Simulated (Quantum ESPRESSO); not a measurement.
# Core-hole calculation of the S K edge in BeS (F-43m), part 2 of 3

What does one-electron theory with a core hole give for the S K edge of BeS (F-43m)?

Quantum ESPRESSO 7.5; X-ray absorption near-edge structure, plane-wave PAW PBEsol, one-electron final states by a Lanczos continued fraction.

So far. Step 2 (The field without a hole): The mesh shows a gap of 3.03 eV, so the hole is first treated in a charged cell, without the excited electron. Step 3 (Spectrum without a core hole, S atom 1): Main maxima below 24 eV (height): 4.4 eV (1.24), 6.0 eV (1.84), 7.7 eV (1.61), 9.4 eV (1.18), 13.3 eV (1.37) and 14.6 eV (1.42). A K edge sees empty p states on the absorber.

The database entry behind the starting cell differs from later determinations by our own check (0.1 to 0.3 % short, probably kX units), so it need not match the best structure at ambient conditions.

**6. The atom with a core hole**

Level of this step: all-electron atom with a core hole and its PAW potential, PBEsol, scalar-relativistic (Quantum ESPRESSO).

The final state has one core electron fewer, so a PAW data set is made for an atom with that hole.

S.pbesol-nl-kjpaw-1sch.ld1.in reads:

```
&input
   title='S', zed=16., rel=1, iswitch=3, dft='PBESOL',
   config='1s1 2s2 2p6 3s2 3p5 3d-1'
/
&inputp
   file_pseudopw='S.pbesol-nl-kjpaw-1sch.UPF', author='',
   lpaw=.true.,
   pseudotype=3,
   lloc=2,
   which_augfun='PSQ',
   rmatch_augfun_nc=.true.,
   nlcc=.true.,
   new_core_ps=.true.,
   rcore=1.5,
   tm=.true.,
   zval=7,
   lgipaw_reconstruction=.true., use_paw_as_gipaw=.true.
/
5
3S  1  0  2.00  0.00  1.50  1.70  0.0
3S  1  0  0.00  6.00  1.50  1.70  0.0
3P  2  1  5.00  0.00  1.50  1.70  0.0
3P  2  1  0.00  3.00  1.50  1.70  0.0
3D  3  2  0.00  1.50  1.60  1.60  0.0
```

Command:

```console
$ ld1.x < S.pbesol-nl-kjpaw-1sch.ld1.in > S.pbesol-nl-kjpaw-1sch.ld1.out
```

Output:

```text
     [... banner and references ...]
PAW data will be used for GIPAW calculation
     --------------------------- All-electron run ----------------------------

     S
     scalar relativistic calculation

     atomic number is 16.00
     dft =PBESOL   lsd =0 sic =0 latt =0  beta=0.20 tr2=1.0E-14
     Exchange-correlation= PBESOL
                           (   1   4  10   8   0   0   0)
     mesh =1151 r(mesh) =  99.72449 a.u. xmin = -7.00 dx = 0.01250
     1 Ry =  13.60569312 eV, c = 137.03599908

     n l     nl                  e(Ry)          e(Ha)          e(eV)
     1 0     1S 1( 1.00)      -188.6036       -94.3018     -2566.0827
     2 0     2S 1( 2.00)       -17.7935        -8.8968      -242.0934
     2 1     2P 1( 6.00)       -14.1037        -7.0518      -191.8906
[...]
final scf error:  3.3E-15 reached in  33 iterations

     Etot =    -614.810797 Ry,    -307.405399 Ha,   -8364.927035 eV

     Ekin =     616.341906 Ry,     308.170953 Ha,    8385.758831 eV
     Encl =   -1502.188738 Ry,    -751.094369 Ha,  -20438.318980 eV
     Eh   =     312.673093 Ry,     156.336546 Ha,    4254.134147 eV
     Exc  =     -41.637058 Ry,     -20.818529 Ha,    -566.501032 eV

     normalization and overlap integrals

     s(1S/1S) =  1.000000  <r> =   0.0952  <r2> =    0.0122  r(max) =   0.0625
     s(1S/2S) = -0.001140
     s(1S/3S) = -0.000360
     s(2S/2S) =  1.000000  <r> =   0.4562  <r2> =    0.2472  r(max) =   0.3734
     s(2S/3S) = -0.000194
     s(2P/2P) =  1.000000  <r> =   0.4088  <r2> =    0.2080  r(max) =   0.3019
     s(2P/3P) = -0.000143
     s(3S/3S) =  1.000000  <r> =   1.5701  <r2> =    2.8710  r(max) =   1.3033
     s(3P/3P) =  1.000000  <r> =   1.8378  <r2> =    4.0706  r(max) =   1.4225

[...]
final scf error:  3.3E-15 reached in  33 iterations

     Etot =    -614.810797 Ry,    -307.405399 Ha,   -8364.927035 eV

     Ekin =     616.341906 Ry,     308.170953 Ha,    8385.758831 eV
     Encl =   -1502.188738 Ry,    -751.094369 Ha,  -20438.318980 eV
     Eh   =     312.673093 Ry,     156.336546 Ha,    4254.134147 eV
     Exc  =     -41.637058 Ry,     -20.818529 Ha,    -566.501032 eV

     normalization and overlap integrals

     s(1S/1S) =  1.000000  <r> =   0.0952  <r2> =    0.0122  r(max) =   0.0625
     s(1S/2S) = -0.001140
     s(1S/3S) = -0.000360
     s(2S/2S) =  1.000000  <r> =   0.4562  <r2> =    0.2472  r(max) =   0.3734
     s(2S/3S) = -0.000194
     s(2P/2P) =  1.000000  <r> =   0.4088  <r2> =    0.2080  r(max) =   0.3019
     s(2P/3P) = -0.000143
     s(3S/3S) =  1.000000  <r> =   1.5701  <r2> =    2.8710  r(max) =   1.3033
     s(3P/3P) =  1.000000  <r> =   1.8378  <r2> =    4.0706  r(max) =   1.4225

     ------------------------ End of All-electron run ------------------------

     ---------------------- Testing the pseudopotential ----------------------

     S
     scalar relativistic calculation

     atomic number is 16.00   valence charge is  7.00
     dft = SLA  PW   PSX  PSC   lsd =0 sic =0 latt =0  beta=0.20 tr2=1.0E-14
     mesh =1151 r(mesh) =  99.72449 xmin = -7.00 dx = 0.01250

     n l     nl             e AE (Ry)        e PS (Ry)    De AE-PS (Ry)
     1 0     3S   1( 2.00)       -1.44684       -1.44684        0.00001
     2 1     3P   1( 5.00)       -0.63745       -0.63746        0.00000

     eps = 9.9E-15  iter = 34

     Etot =    -614.810797 Ry,    -307.405399 Ha,   -8364.927035 eV
     Etotps =   -64.585823 Ry,     -32.292912 Ha,    -878.734889 eV

     Ekin =      37.616443 Ry,      18.808221 Ha,     511.797775 eV
     Encl =     -85.873735 Ry,     -42.936867 Ha,   -1168.371683 eV
     Ehrt =      25.308523 Ry,      12.654262 Ha,     344.339998 eV
     Ecxc =     -41.637054 Ry,     -20.818527 Ha,    -566.500979 eV
     (Ecc =      -0.183860 Ry,      -0.091930 Ha,      -2.501540 eV)

     ---------------------- End of pseudopotential test ----------------------
```

Run time: 1.4 s. Hardware: 1 MPI rank of Intel Xeon 6975P-C (Granite Rapids), shared host; peak memory 0.12 GiB.

Removing the core electron and adding it to the valence shell costs the free atom 2476.3 eV.

**7. Supercell with FCH, S atom 1**

The holes are 5.9 Å apart. The excited electron is left out and a uniform background balances the charge.

scf.in reads:

```
&control
   calculation='scf', prefix='x', pseudo_dir='../pp', outdir='tmp', tprnfor=.true.
/
&system
   ibrav=0, nat=12, ntyp=3, nbnd=28
   ecutwfc=44, ecutrho=250
   occupations='fixed'
   tot_charge=1
/
&electrons
   conv_thr=1.2e-07, electron_maxstep=120
   mixing_beta=0.5
/
ATOMIC_SPECIES
S0 1.0 S.pbesol-nl-kjpaw-1sch.UPF
S 1.0 S.pbesol-nl-kjpaw.UPF
Be 1.0 Be.pbesol-n-kjpaw.UPF
CELL_PARAMETERS angstrom
  2.42500000 4.85000000 2.42500000
  2.42500000 -4.85000000 2.42500000
  2.42500000 -2.42500000 -4.85000000
ATOMIC_POSITIONS crystal
S0   0.12500000 0.37500000 0.00000000
S    0.79166667 0.37500000 0.33333333
S    0.62500000 0.87500000 0.00000000
S    0.45833333 0.37500000 0.66666667
S    0.29166667 0.87500000 0.33333333
S    0.95833333 0.87500000 0.66666667
Be   0.00000000 0.00000000 0.00000000
Be   0.66666667 0.00000000 0.33333333
Be   0.50000000 0.50000000 0.00000000
Be   0.33333333 0.00000000 0.66666667
Be   0.16666667 0.50000000 0.33333333
Be   0.83333333 0.50000000 0.66666667
K_POINTS automatic
4 3 4 0 0 0
```

Command:

```console
$ OMP_NUM_THREADS=1 mpirun --oversubscribe --bind-to none -np 4 pw.x -nk 4 -in scf.in > scf.out
```

Output:

```text
     [... banner and references ...]
[banner, memory and clock lines left out]
using ibrav=0 with symmetry is DISCOURAGED, use correct ibrav instead

     G-vector sticks info

     bravais-lattice index     =            0
     lattice parameter (alat)  =      11.2250  a.u.
     unit-cell volume          =    1154.8168 (a.u.)^3
     number of atoms/cell      =           12
     number of atomic types    =            3
     number of electrons       =        48.00
     number of Kohn-Sham states=           28
     kinetic-energy cutoff     =      44.0000  Ry
     charge density cutoff     =     250.0000  Ry
     scf convergence threshold =      1.2E-07
     mixing beta               =       0.5000
     number of iterations used =            8  plain     mixing
     Exchange-correlation= SLA  PW   PSX  PSC
                           (   1   4  10   8   0   0   0)

     celldm(1)=  11.224997  celldm(2)=   0.000000  celldm(3)=   0.000000
     celldm(4)=   0.000000  celldm(5)=   0.000000  celldm(6)=   0.000000

     crystal axes: (cart. coord. in units of alat)
               a(1) = (   0.408248   0.816497   0.408248 )
               a(2) = (   0.408248  -0.816497   0.408248 )
               a(3) = (   0.408248  -0.408248  -0.816497 )

     reciprocal axes: (cart. coord. in units 2 pi/alat)
               b(1) = (  1.020621  0.612372  0.204124 )
               b(2) = (  0.612372 -0.612372  0.612372 )
               b(3) = (  0.816497 -0.000000 -0.816497 )

     ../pp/S.pbesol-nl-kjpaw-1sch.UPF
     Pseudo is Projector augmented-wave + core cor, Zval =  7.0
     Shape of augmentation charge: PSQ
     Using radial grid of 1151 points,  4 beta functions with:
                l(1) =   0
[...]
iteration # 12     ecut=    44.00 Ry     beta= 0.50
     Davidson diagonalization with overlap
     ethr =  8.84E-10,  avg # of iterations = 10.5

     total energy              =    -430.89205197 Ry
     estimated scf accuracy    <       0.00000013 Ry

     iteration # 13     ecut=    44.00 Ry     beta= 0.50
     Davidson diagonalization with overlap
     c_bands:  1 eigenvalues not converged
     ethr =  2.75E-10,  avg # of iterations =  4.9

     End of self-consistent calculation

          k = 0.0000 0.0000 0.0000 (  5695 PWs)   bands (ev):

   -11.0690  -7.7108  -6.4706  -6.2229  -5.9772  -5.9731  -1.4176  -1.1899
    -1.0429   0.5660   0.6251   0.8955   1.3798   1.7559   2.0324   2.1104
     2.9248   3.0905   3.6767   3.8326   3.9656   5.1804   5.3339   5.3506
     9.6678  10.1649  10.2411  10.7638

     [... bands of 16 further k-points ...]

     highest occupied, lowest unoccupied level (ev):     5.3506    8.2586

!    total energy              =    -430.89205193 Ry
     total all-electron energy =     -4778.221987 Ry
     estimated scf accuracy    <       0.00000011 Ry

     The total energy is the sum of the following terms:
     one-electron contribution =      15.47495799 Ry
     hartree contribution      =      17.58462330 Ry
     xc contribution           =     -40.51651742 Ry
     ewald contribution        =    -139.28611819 Ry
     one-center paw contrib.   =    -284.14899762 Ry

     convergence has been achieved in  13 iterations

     Forces acting on atoms (cartesian axes, Ry/au):

     atom    1 type  1   force =    -0.00014019   -0.00007952   -0.00014019
     atom    2 type  2   force =    -0.00146872    0.00244765   -0.00288495
     atom    3 type  2   force =     0.00026077   -0.00382145    0.00026077
[...]
atom   11 type  3   force =     0.02715714   -0.02925846   -0.01798801
     atom   12 type  3   force =    -0.01798801   -0.02925846    0.02715714

     Total force =     0.094475     Total SCF correction =     0.000116

     XML data file, charge density, pseudopotentials, collected wavefunctions
```

Wall time 23 s (4 MPI ranks); peak memory 0.13 GiB; 87 s of CPU time.

Energy with the hole: -65011.022 eV, cores included.

**8. Spectrum with FCH, S atom 1**

The Lanczos recursion gives the spectrum without computing empty bands; each polarisation needs a run of its own on the full k mesh. xe0 is set between filled and empty states, and states below it are cut. The file of filecore holds the core orbital, taken from the hole-free data set.

xspectra.in reads:

```
&input_xspectra
   calculation='xanes_dipole', edge='K'
   prefix='x', outdir='tmp', xiabs=1, xe0=6.8046
   xonly_plot=.false., x_save_file='xanes.sav'
   xniter=3000, xcheck_conv=20, xerror=0.005
   xcoordcrys=.false., xepsilon(1)=1, xepsilon(2)=0, xepsilon(3)=0
/
&plot
   xnepoint=413, xemin=-10, xemax=45, terminator=.true., cut_occ_states=.true.
   xgamma=0.4
/
&pseudos
   filecore='../S.wfc'
/
&cut_occ
   cut_desmooth=0.1, cut_stepl=0.05, cut_stepu=0.05, cut_ierror=1e-5
/
5 4 5 0 0 0
```

xspectra_1.in, as its differences from xspectra.in of step 8:

```diff
@@ -5,3 +5,3 @@
    xniter=3000, xcheck_conv=20, xerror=0.005
-   xcoordcrys=.false., xepsilon(1)=1, xepsilon(2)=0, xepsilon(3)=0
+   xcoordcrys=.false., xepsilon(1)=0, xepsilon(2)=1, xepsilon(3)=0
 /
```

Command:

```console
$ OMP_NUM_THREADS=1 mpirun --oversubscribe --bind-to none -np 4 xspectra.x -nk 4 -in xspectra.in > xspectra.out
```

Output:

```text
     [... banner and references ...]
Reading input_file

     calculation: xanes_dipole

     xepsilon  [cartesian coordinates]:   1.000000   0.000000   0.000000

     xonly_plot: FALSE
        => complete calculation: Lanczos + spectrum plot

     filecore (core-wavefunction file): ../S.wfc

     main plot parameters:
        cut_occ_states: TRUE
        gamma_mode:  constant
        -> using xgamma [eV]:  0.40
        xemin [eV]: -10.00
        xemax [eV]:  45.00
        xnepoint:  413
        xe0 [eV]:   6.804600 (energy zero read in input file)

     WARNING: variable ef_r is obsolete

                      Reading SCF save directory: x.save

     tmp/x.save/

     Exchange-correlation= PBESOL
                           (   1   4  10   8   0   0   0)

     G-vector sticks info

                           Getting the Fermi energy

     From SCF save directory:
        ehomo [eV]:    5.3506 (highest occupied level)
        elumo [eV]:    8.2586 (lowest occupied level)
        ef    [eV]:    5.3506

     -> ef (in eV) will be written in x_save_file

                           Energy zero of the spectrum

     -> ef will NOT be used as energy zero of the spectrum
       (because xe0 read in input file)

     G-vector sticks info

     bravais-lattice index     =            0
     lattice parameter (alat)  =      11.2250  a.u.
     unit-cell volume          =    1154.8168 (a.u.)^3
     number of atoms/cell      =           12
     number of atomic types    =            3
     number of electrons       =        48.00
     number of Kohn-Sham states=           28
     kinetic-energy cutoff     =      44.0000  Ry
     charge density cutoff     =     250.0000  Ry
     Exchange-correlation= PBESOL
                           (   1   4  10   8   0   0   0)

     celldm(1)=  11.224997  celldm(2)=   0.000000  celldm(3)=   0.000000
     celldm(4)=   0.000000  celldm(5)=   0.000000  celldm(6)=   0.000000

     crystal axes: (cart. coord. in units of alat)
               a(1) = (   0.408248   0.816497   0.408248 )
               a(2) = (   0.408248  -0.816497   0.408248 )
               a(3) = (   0.408248  -0.408248  -0.816497 )

     reciprocal axes: (cart. coord. in units 2 pi/alat)
               b(1) = (  1.020621  0.612372  0.204124 )
               b(2) = (  0.612372 -0.612372  0.612372 )
               b(3) = (  0.816497 -0.000000 -0.816497 )

     ../pp/S.pbesol-nl-kjpaw-1sch.UPF
     Pseudo is Projector augmented-wave + core cor, Zval =  7.0
     Shape of augmentation charge: PSQ
     Using radial grid of 1151 points,  4 beta functions with:
                l(1) =   0
                l(2) =   0
                l(3) =   1
                l(4) =   1
     Q(r) pseudized with 0 coefficients

     ../pp/S.pbesol-nl-kjpaw.UPF
     Pseudo is Projector augmented-wave + core cor, Zval =  6.0
     Shape of augmentation charge: PSQ
     Using radial grid of 1151 points,  4 beta functions with:
                l(1) =   0
                l(2) =   0
                l(3) =   1
                l(4) =   1
     Q(r) pseudized with 0 coefficients

     PseudoPot. #3 for Be:     Pseudo is Projector augmented-wave + core cor, Zval =  2.0

     atomic species   valence    mass     pseudopotential
     S0                7.00     1.00000     S ( 1.00)
     S                 6.00     1.00000     S ( 1.00)
     Be                2.00     1.00000     Be( 1.00)

      2 Sym. Ops. (no inversion) found

   Cartesian axes

     site n.     atom                  positions (alat units)
         1        S0     tau(   1) = (   0.2041241  -0.2041241   0.2041241  )
         2        S      tau(   2) = (   0.6123724   0.2041241   0.2041241  )
         3        S      tau(   3) = (   0.6123724  -0.2041241   0.6123724  )
         4        S      tau(   4) = (   0.6123724  -0.2041241  -0.2041241  )
         5        S      tau(   5) = (   0.6123724  -0.6123724   0.2041241  )
         6        S      tau(   6) = (   1.0206207  -0.2041241   0.2041241  )
         7        Be     tau(   7) = (   0.0000000   0.0000000   0.0000000  )
         8        Be     tau(   8) = (   0.4082483   0.4082483   0.0000000  )
         9        Be     tau(   9) = (   0.4082483   0.0000000   0.4082483  )
        10        Be     tau(  10) = (   0.4082483  -0.0000000  -0.4082483  )
        11        Be     tau(  11) = (   0.4082483  -0.4082483   0.0000000  )
        12        Be     tau(  12) = (   0.8164966  -0.0000000  -0.0000000  )

     number of k points=   100

     Number of k-points >= 100: set verbosity='high' to print them.

     Dense  grid:    77215 G-vectors     FFT dimensions: (  60,  60,  60)

     Smooth grid:    45509 G-vectors     FFT dimensions: (  48,  48,  48)

     The potential is recalculated from file :
     tmp/x.save/charge-density

     Starting wfcs are   48 atomic wfcs
     Checking if some PAW data can be deallocated...

               Reading core wavefunction file for the absorbing atom

     ../S.wfc successfully read

                              Attributing the PAW radii
                     for the absorbing atom [units: Bohr radius]

        PAW proj 1: r_paw(l= 0)= 2.55  (1.5*r_cut)
        PAW proj 2: r_paw(l= 0)= 2.55  (1.5*r_cut)
        PAW proj 3: r_paw(l= 1)= 2.55  (1.5*r_cut)
        PAW proj 4: r_paw(l= 1)= 2.55  (1.5*r_cut)

        NB: The calculation will not necessary use all these r_paw values.
            - For a edge in the electric-dipole approximation,
              only the r_paw(l=1) values are used.
            - For a K edge in the electric-quadrupole approximation,
              only the r_paw(l=2) values are used.

            - For a L2 or L3 edge in the electric-quadrupole approximation,

              all projectors (s, p and d) are used.

                          Starting XANES calculation
                     in the electric dipole approximation

     Method of calculation based on the Lanczos recursion algorithm
        - STEP 1: Construction of a kpoint-dependent Lanczos basis,
          in which the Hamiltonian is tridiagonal (each 'iter'
          corresponds to the calculation of one more Lanczos vector)
        - STEP 2: Calculation of the cross-section as a continued fraction
          averaged over the k-points.

     ... Begin STEP 1 ...

        Radial transition matrix element(s) used in the calculation of the
        initial vector of the Lanczos basis (|tilde{phi}_abs> normalized)
        | For PAW proj. (l=1) #1: radial matrix element =   0.019920229
        | For PAW proj. (l=1) #2: radial matrix element =   0.028227733

NB: the    25 k-point are not all listed below because npool=  4
        |-------------------------------------------------------------
        ! k-point #     1:  ( 0.0000,  0.0000,  0.0000),  0.0200,   1
        |-------------------------------------------------------------
 okvan= T
        |   Norm of the initial Lanczos vector: 0.18780635E-01
        |   Estimated error at iter     20:   1.00568307
        |   Estimated error at iter     40:   0.53756359
        |   Estimated error at iter     60:   0.12403329
        |   Estimated error at iter     80:   0.15476225
        |   Estimated error at iter    100:   0.14138661
[...]
!   => CONVERGED at iter    400 with error=  0.00373254
        |-------------------------------------------------------------
        ! k-point #     2:  ( 0.1633, -0.0000, -0.1633),  0.0200,   1
        |-------------------------------------------------------------
 okvan= T
        |   Norm of the initial Lanczos vector: 0.18779915E-01
[...]
!   => CONVERGED at iter    420 with error=  0.00488598
        |-------------------------------------------------------------
     [... 22 further k-points ...]
        ! k-point #    25:  ( 0.8573,  0.1225, -0.6124),  0.0200,   1
        |-------------------------------------------------------------
 okvan= T
        |   Norm of the initial Lanczos vector: 0.18780402E-01
[...]
|   Estimated error at iter    400:   0.00609704
        |   Estimated error at iter    420:   0.00513276
        |   Estimated error at iter    440:   0.00609452
        !   => CONVERGED at iter    460 with error=  0.00359618

     Results of STEP 1 successfully written in x_save_file
     x_save_file name:
     ->  xanes.sav
     x_save_file version:  2

     ... End STEP 1 ...

     ... Begin STEP 2 ...

     The spectrum is calculated using the following parameters:
        xe0 [eV]:    6.8046
        the occupied states are elimintate from the spectrum
        xemin [eV]: -10.00
        xemax [eV]:  45.00
        xnepoint:  413
        constant broadening parameter [eV]:    0.400
        Core level energy [eV]:  -2472.
         (from electron binding energy of neutral atoms in X-ray data booklet)

     Cross-section successfully written in xanes.dat

     ... End STEP 2 ...

                                END JOB XSpectra
```

Elapsed: 64 s, on 4 MPI ranks; peak memory 0.1 GiB; 4.1 min of CPU time.

The S K spectrum, S atom 1, full core hole (charged cell) (energy from the lowest empty level; intensity scaled to a mean of 1 over the first 20 eV; the points at xe0, where the cut of filled states can leave a spike, are interpolated):

```tsv
E (eV)	intensity
-2.0	0.04
-0.5	0.08
1.0	0.29
2.5	1.29
4.0	1.79
5.5	1.53
7.0	1.23
8.5	1.05
10.0	1.04
11.5	0.95
13.0	0.97
14.5	1.12
16.0	0.73
17.5	0.75
19.0	0.59
20.5	0.65
22.0	0.54
23.5	0.65
25.0	0.66
26.5	0.75
28.0	0.56
29.5	0.65
31.0	0.94
```

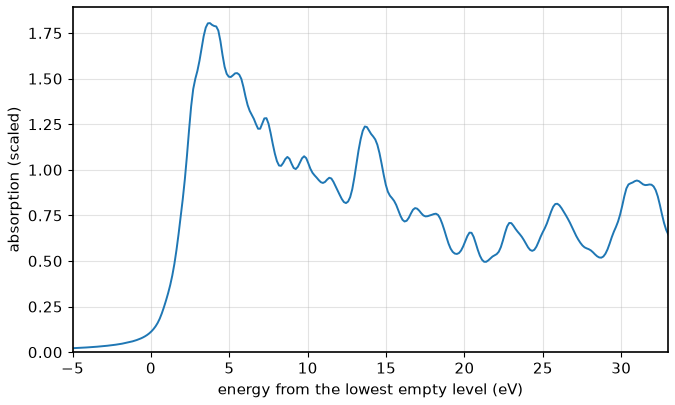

The S K edge, S atom 1, full core hole (charged cell): main maxima at 3.8, 7.4 and 13.6 eV.

Main maxima below 24 eV (height): 3.8 eV (1.80), 7.4 eV (1.28), 8.7 eV (1.07), 9.8 eV (1.07), 13.6 eV (1.24) and 16.8 eV (0.79). 

The hole costs E(hole) − E(ground) = 2472.45 eV, and the lowest empty level of the hole cell lies at 8.26 eV, which puts the zero at 2480.71 eV. One term is added: -16.94 eV, since the hole is spin-paired here and a spin-polarised one costs that much less in the free atom (computed apart). The photon energy is then 2463.77 eV. The functional and the charged cell's background leave an error in such absolute values: in the free atom PBEsol prices this hole 4.4 eV below PBE (computed apart), and PBE is itself good to a few eV.

[end of part 2 of 3]

[Banner, clock and machine lines of the logs are left out without a mark of their own.]

[Logs are printed without paths, hosts, clocks, repeated set-up lines and the standing remarks that a program may print on its own settings, such as how far it seeks lower states.]

[Hosts, paths, dates, database ids (printed as entryN), source tags and the programs' standing remarks are cut or masked in the printed files.]

[Lists of maxima count a maximum above −3 eV only where it reaches 4 % of the highest in the window and stands out from its surroundings by 2 % of it (1.5 % where it reaches 55 %); shoulders and weaker maxima are passed over, and of the rest the first, up to two pre-edge ones and the few strongest are named.]
